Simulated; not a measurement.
**Single-point calculation, with input and output: Si**

The run: single-point calculation of Si (32 atoms in the cell). Method and program: DFT, PBEsol, plane waves, PAW, no spin polarisation.

The structure derives from a Materials Project entry.

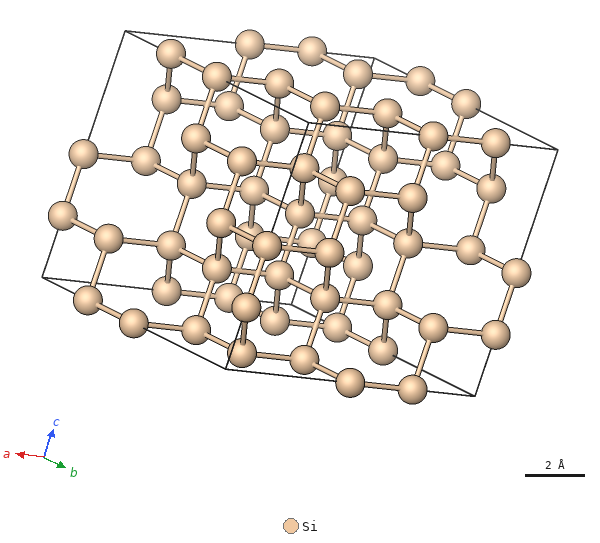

The structure (ball-and-stick view of the cell of the calculation, seen at an oblique angle).

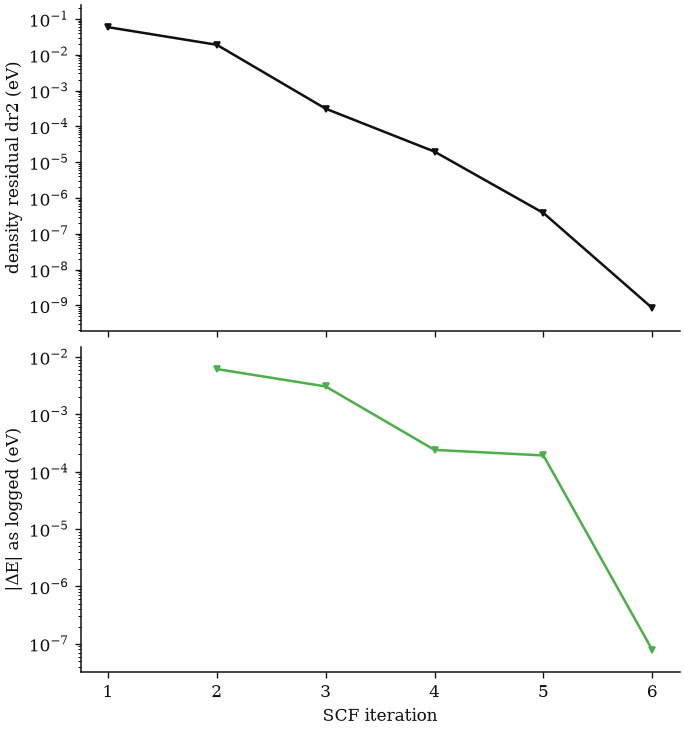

Convergence of the self-consistent field: density residual dr2 and size of the energy change against the SCF iteration. The residual falls at every step.

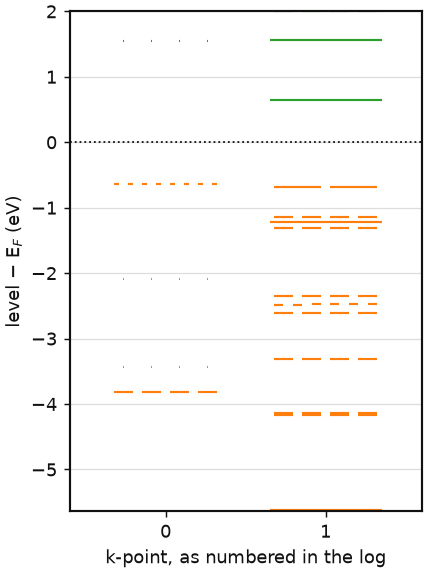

Kohn–Sham levels near the Fermi level (dotted) at the few k-points that the log prints; levels within 0.02 eV of each other stand side by side. Among these points the highest filled and lowest empty levels are 1.28 eV apart, which is the gap on the mesh.

The input that produced these results follows, with the program's output.

**Input file**
```yaml
crystal:
  lattice:
    - [5.44370238, -5.44370238, 5.44370238]
    - [5.44370238, 5.44370238, -5.44370238]
    - [-5.44370238, 5.44370238, 5.44370238]
  atoms:
    - { symbol: Si, position: [0.0, 0.5, 0.75] }
    - { symbol: Si, position: [0.25, 0.25, 0.75] }
    - { symbol: Si, position: [0.5, 0.0, 0.75] }
    - { symbol: Si, position: [0.75, 0.5, 0.0] }
    - { symbol: Si, position: [0.75, 0.75, 0.75] }
    - { symbol: Si, position: [0.0, 0.25, 0.0] }
    - { symbol: Si, position: [0.25, 0.0, 0.0] }
    - { symbol: Si, position: [0.5, 0.5, 0.25] }
    - { symbol: Si, position: [0.5, 0.75, 0.0] }
    - { symbol: Si, position: [0.75, 0.25, 0.25] }
    - { symbol: Si, position: [0.0, 0.0, 0.25] }
    - { symbol: Si, position: [0.25, 0.5, 0.5] }
    - { symbol: Si, position: [0.25, 0.75, 0.25] }
    - { symbol: Si, position: [0.5, 0.25, 0.5] }
    - { symbol: Si, position: [0.75, 0.0, 0.5] }
    - { symbol: Si, position: [0.0, 0.75, 0.5] }
    - { symbol: Si, position: [0.75, 0.25, 0.5] }
    - { symbol: Si, position: [0.0, 0.0, 0.5] }
    - { symbol: Si, position: [0.25, 0.75, 0.5] }
    - { symbol: Si, position: [0.5, 0.25, 0.75] }
    - { symbol: Si, position: [0.5, 0.5, 0.5] }
    - { symbol: Si, position: [0.75, 0.0, 0.75] }
    - { symbol: Si, position: [0.0, 0.75, 0.75] }
    - { symbol: Si, position: [0.25, 0.25, 0.0] }
    - { symbol: Si, position: [0.25, 0.5, 0.75] }
    - { symbol: Si, position: [0.5, 0.0, 0.0] }
    - { symbol: Si, position: [0.75, 0.75, 0.0] }
    - { symbol: Si, position: [0.0, 0.25, 0.25] }
    - { symbol: Si, position: [0.0, 0.5, 0.0] }
    - { symbol: Si, position: [0.25, 0.0, 0.25] }
    - { symbol: Si, position: [0.5, 0.75, 0.25] }
    - { symbol: Si, position: [0.75, 0.5, 0.25] }
basis:
  xc_grid: 3
kpoints:
  mp_grid: { grid: [2, 2, 2], shift: [0.5, 0.5, 0.5] }
hamiltonian:
  xc: pbesol
scf:
  occupations: { method: gaussian, width: 0.01 }
output:
  forces: true
  eigenvalues: true
  stress: true
```

Run as:
```bash
dft run input.yaml --threads 8 --pin off --max-ram 20480MiB --backend cpu --events-out ev --progress --plain --runs-dir out
```

**The program's output**
```
Engine: dft, x86_64-unknown-linux-gnu
Pseudopotentials: kind: paw
Pseudopotential: Si, paw, valence charge 4, recommended cutoff 420 eV (normal), Si.paw
Functional definition: PBEsol
  exchange = pbesol_x
  correlation = pbesol_c
Crystal: 32 atoms, lattice volume = 645.272 Å³
Basis set: ecut = 420 eV, 12623 PW (Γ), exchange–correlation on 192×192×192 points (27 copies of the dense FFT grid, shifted against one another)
Bands: 96, of which v1, the nominal top of the filled ones, is band 64 counted from 1 (63 counted from 0)
Symmetry: 768 space group operations
Space group: Fd-3m (ITA 227), of the structure as read, at distance tolerance 8.6e-5 Å
k-points: 2 of 8
Non-local potential: Si, projectors of the file, l = 0: 2, l = 1: 2, l = 2: 2
PAW form: soft (Blöchl's): semilocal exchange-correlation on the pseudo side does not see the compensation charge
PAW frozen core: Si, regenerated for the run's functional, and the local potential with it (the file was generated under x = pbe(κ = 0.804, μ = 0.2195149727645171), c = pbe(β = 0.06672455060314922))
PAW one-centre angular grid: Si, 110 points (default); XC on 64 Gauss nodes
Initial density: superposition of atomic densities (neutral atoms: chi_scale 0, normalization atom), corrected by the library's trained network
Initial wavefunctions: pseudopotential atomic-orbital guess
Functional: x = pbesol(κ = 0.804, μ = 0.12345679012345678), c = pbesol(β = 0.046)
SCF iter   1: F=—  HF=-19887.679422 eV  |F-HF|=—  |Δ(HF+E_count)|=         —  Δρ=2.85e-3  dr2=5.90e-2  ethr=1.77e-3  ⟨swp⟩=6.0  Hψ=874  notcnv=0  defer=12
preconditioner: auto → Resta (q_TF=auto, 2.084 Å⁻¹)  ε∞=5.5  [insulator: Δε(μ)=1.261 eV  Ē_g=7.832 eV  σ=0.010 eV  W_gap=1.00  n_scr=86 (ndim 8)  ℏωp=16.5 eV  f_vac=0.000  D(μ)=0.00/eV (n_scr^D=0)  ε∞_Penn≈5.5]
SCF iter   2: F=—  HF=-19887.673273 eV  |F-HF|=—  |Δ(HF+E_count)|=   6.15e-3  Δρ=1.55e-3  dr2=1.90e-2  ethr=4.61e-5  ⟨swp⟩=2.0  Hψ=236  notcnv=0  defer=33
SCF iter   3: F=—  HF=-19887.670217 eV  |F-HF|=—  |Δ(HF+E_count)|=   3.06e-3  Δρ=1.81e-4  dr2=3.12e-4  ethr=1.48e-5  ⟨swp⟩=3.0  Hψ=302  notcnv=0  defer=9
automatic band count: iteration 3 solves 80 bands in place of 96: the levels show a gap, and the empty bands left out lie too high to hold charge; the band table lists the bands solved (type scf.n_extra_bands for more)
SCF iter   4: F=—  HF=-19887.670457 eV  |F-HF|=—  |Δ(HF+E_count)|=   2.40e-4  Δρ=5.80e-5  dr2=1.97e-5  ethr=2.44e-7  ⟨swp⟩=2.0  Hψ=279  notcnv=0  defer=9
SCF iter   5: F=—  HF=-19887.670649 eV  |F-HF|=—  |Δ(HF+E_count)|=   1.92e-4  Δρ=8.33e-6  dr2=3.81e-7  ethr=1.54e-8  ⟨swp⟩=2.0  Hψ=279  notcnv=0  defer=9
SCF iter   6: F=-19887.670649 eV  HF=-19887.670649 eV  |F-HF|=1.44e-9  |Δ(HF+E_count)|=   7.81e-8  Δρ=4.18e-7  dr2=8.42e-10  ethr=7.81e-11  ⟨swp⟩=8.0  Hψ=699  notcnv=0
SCF 1 converged in 6 iterations: F = -19887.670649 eV  dr2 = 8.42e-10
  greatest PAW one-centre occupation: 0.636 electrons in one spin orbital (limit 2), on the Si atom at site 31 (counted from 0), in its partial waves of l = 0
SCF converged after 6 iterations
Free energy (F): -19887.670649 eV
Harris-Foulkes:  -19887.670649 eV  (|F-HF|=1.44e-9)
Internal energy: -19887.670649 eV  (E = F + TS)
E sigma→0 (E₀):  -19887.670649 eV
Fermi energy:    5.988383 eV
--- Per-component energies (eV) ---
  E_band       = 133.732871
  E_kinetic    = 1285.898948
  E_local      = -881.107889  (includes V_loc(G=0)·N_el)
  E_nonlocal   = 832.494164
  E_hartree    = 235.758019
  E_xc         = -1747.940731
  E_vxc        = -1496.296144  (∫ρ·V_xc dr)
  E_paw        = -15966.007936  (= ΣΔE_a)
  E_vpaw       = -78.772032  (= ΣTr[D̂ρ^β])
  E_aug_tail   = 0.000197  (compensation charges beyond the density's cutoff)
  E_ewald      = -3647.775362
  E_core_change = 1.009941  (= ΣΔE_core)
  E_smearing   = -0.000000  (= −TS)
  E_closure    = -0.000000  (closes the sum)
  Σ components = -19887.670649   (vs F -19887.670649, Δ=0.00e0)
--- Forces (eV/Å), atoms counted from 1 ---
  atom   1  Si    -0.00000000     0.00000000    -0.00000000
  atom   2  Si     0.00000000     0.00000000    -0.00000000
  atom   3  Si     0.00000000     0.00000000    -0.00000000
  atom   4  Si     0.00000000     0.00000000    -0.00000000
  atom   5  Si     0.00000000     0.00000000    -0.00000000
  atom   6  Si    -0.00000000     0.00000000    -0.00000000
  atom   7  Si     0.00000000     0.00000000    -0.00000000
  atom   8  Si    -0.00000000     0.00000000    -0.00000000
  atom   9  Si     0.00000000     0.00000000     0.00000000
  atom  10  Si     0.00000000     0.00000000    -0.00000000
  atom  11  Si    -0.00000000     0.00000000    -0.00000000
  atom  12  Si     0.00000000     0.00000000    -0.00000000
  atom  13  Si     0.00000000    -0.00000000    -0.00000000
  atom  14  Si    -0.00000000     0.00000000    -0.00000000
  atom  15  Si     0.00000000    -0.00000000    -0.00000000
  atom  16  Si     0.00000000     0.00000000    -0.00000000
  atom  17  Si     0.00000000    -0.00000000    -0.00000000
  atom  18  Si     0.00000000    -0.00000000    -0.00000000
  atom  19  Si     0.00000000    -0.00000000    -0.00000000
  atom  20  Si     0.00000000    -0.00000000    -0.00000000
  atom  21  Si     0.00000000    -0.00000000    -0.00000000
  atom  22  Si     0.00000000    -0.00000000    -0.00000000
  atom  23  Si     0.00000000    -0.00000000    -0.00000000
  atom  24  Si     0.00000000    -0.00000000    -0.00000000
  atom  25  Si     0.00000000    -0.00000000    -0.00000000
  atom  26  Si     0.00000000    -0.00000000    -0.00000000
  atom  27  Si     0.00000000    -0.00000000    -0.00000000
  atom  28  Si     0.00000000    -0.00000000    -0.00000000
  atom  29  Si     0.00000000    -0.00000000    -0.00000000
  atom  30  Si     0.00000000    -0.00000000    -0.00000000
  atom  31  Si     0.00000000    -0.00000000    -0.00000000
  atom  32  Si    -0.00000000    -0.00000000    -0.00000000
  max |Σ_I F_I| component: 1.14e-23 eV/Å
--- Stress (GPa, compression-positive) ---
       -0.477179      -0.000000      -0.000000
       -0.000000      -0.477179      -0.000000
        0.000000       0.000000      -0.477179
  P = ⅓ Tr σ = -0.4772 GPa (-4.772 kbar)
--- Band table (eV) ---
  k-point 0: bands = ["-5.0321", "-5.0321", "-5.0321", "-5.0321", "-3.1170", "-3.1170", "-3.1170", "-3.1170", "-3.1170", "-3.1170", "-3.1170", "-3.1170", "-3.1170", "-3.1170", "-3.1170", "-3.1170", "-0.2719", "-0.2719", "-0.2719", "-0.2719", "-0.2719", "-0.2719", "-0.2719", "-0.2719", "-0.2719", "-0.2719", "-0.2719", "-0.2719", "2.1711", "2.1711", "2.1711", "2.1711", "2.5561", "2.5561", "2.5561", "2.5561", "2.5561", "2.5561", "2.5561", "2.5561", "2.5561", "2.5561", "2.5561", "2.5561", "3.9026", "3.9026", "3.9026", "3.9026", "3.9026", "3.9026", "3.9026", "3.9026", "3.9026", "3.9026", "3.9026", "3.9026", "5.3488", "5.3488", "5.3488", "5.3488", "5.3488", "5.3488", "5.3488", "5.3488", "7.5337", "7.5337", "7.5337", "7.5337", "7.5337", "7.5337", "7.5337", "7.5337", "7.5337", "7.5337", "7.5337", "7.5337", "8.0432", "8.0432", "8.0432", "8.0432"]
  k-point 1: bands = ["-5.5578", "-4.5038", "-4.5038", "-4.5038", "-4.5038", "-3.6596", "-3.6596", "-3.6596", "-3.6596", "-3.4418", "-2.7181", "-2.7181", "-2.7181", "-2.7181", "-1.6177", "-1.6177", "-1.6177", "-1.6177", "-0.4532", "-0.4532", "-0.4532", "-0.4532", "-0.2746", "-0.2746", "-0.2746", "-0.2746", "0.3681", "1.8164", "1.8164", "1.8164", "1.8164", "1.8586", "1.8586", "1.8586", "1.8586", "2.6777", "2.6777", "2.6777", "2.6777", "3.3798", "3.3798", "3.3798", "3.3798", "3.5006", "3.5006", "3.5134", "3.5134", "3.5134", "3.5134", "3.6343", "3.6343", "3.6343", "3.6343", "4.6769", "4.6769", "4.6769", "4.6769", "4.7640", "4.8443", "4.8443", "4.8443", "4.8443", "5.2983", "5.2983", "6.6279", "7.5433", "7.9881", "7.9881", "7.9881", "7.9881", "8.0532", "8.3829", "8.3829", "8.3829", "8.3829", "8.4820", "8.4820", "8.4820", "8.4820", "8.8894"]
```

**Results in brief**

```json
{"quantity": "outcome", "value": "converged"}
{"quantity": "space group (tolerance 0.01 Å)", "value": "Fd-3m (227)"}
{"quantity": "electrons treated", "value": "128"}
{"quantity": "free energy", "value": "−19887.6706 eV"}
{"quantity": "Fermi energy", "value": "5.988 eV"}
{"quantity": "gap on the k-point mesh", "value": "1.28 eV"}
{"quantity": "pressure", "value": "−0.48 GPa"}
{"quantity": "largest force (length of the vector)", "value": "under 0.001 eV/Å"}
{"quantity": "hardware", "value": "8 threads of Intel Xeon @ 2.50GHz (Skylake/Cascade Lake), 189 GiB of memory available, shared host"}
{"quantity": "wall time", "value": "5.5 s (CPU time 28 s)"}
{"quantity": "peak memory", "value": "1.3 GiB"}
```

Settings chosen away from the usual ones: hamiltonian.xc set to pbesol (from r2scan); basis.ecutwfc removed.
